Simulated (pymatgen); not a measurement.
# CrPbBO₄: X-ray and neutron lines compared

CrPbBO₄, orthorhombic, space group Pnma (No. 62), a = 6.950 Å, b = 5.941 Å and c = 8.139 Å. The two patterns below are simulations from the same structure, for Co Kα radiation (1.7903 Å) and neutrons of 1.622 Å (without magnetic scattering). The axis d doesn’t depend on the wavelength, so lines of the same planes stand at the same place.

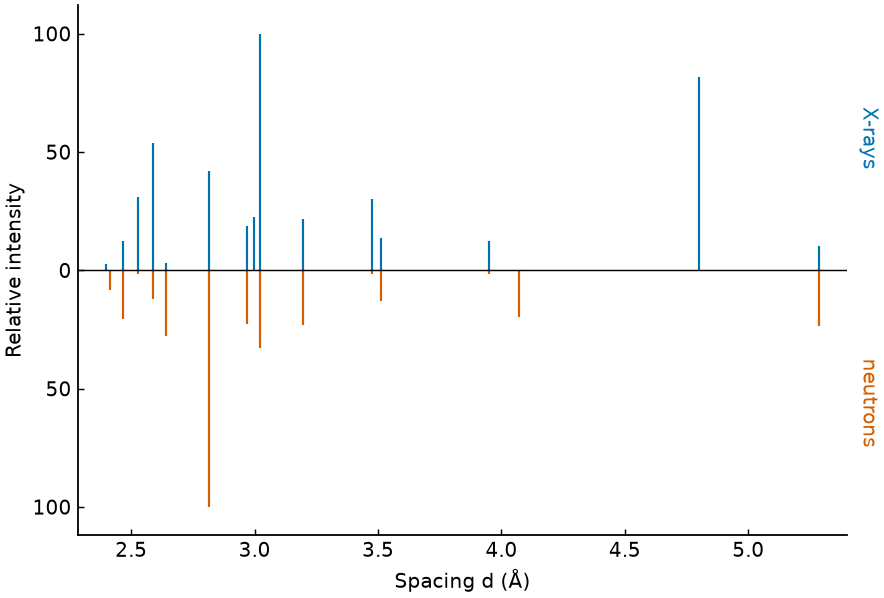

In the range that both cover, (112) (d = 3.023 Å) is the strongest line with X-rays and (211) (d = 2.814 Å) with neutrons. (211) goes from 42 % with X-rays to 100 % with neutrons. (112) goes from 100 % with X-rays to 33 % with neutrons. X-rays scatter from electrons, so Pb with 82 of them outweighs B with 5, and the atoms' scattering falls off towards small d. Neutrons scatter from nuclei, without such a fall-off, and with scattering lengths that have nothing to do with the number of electrons: 9.4 fm for Pb, 3.6 fm for Cr, 5.8 fm for O and 5.3 fm for B. Both patterns are scaled to their strongest line in the range shown; lines under about 0.5 % are missing.

Measured cost of the runs behind these results (pymatgen, CrBPbO4), all on 1 thread of Arm Neoverse N1, shared host:

| run | wall time |
| --- | --- |
| X-ray powder pattern | 2.3 s |
| neutron powder pattern | 2.1 s |
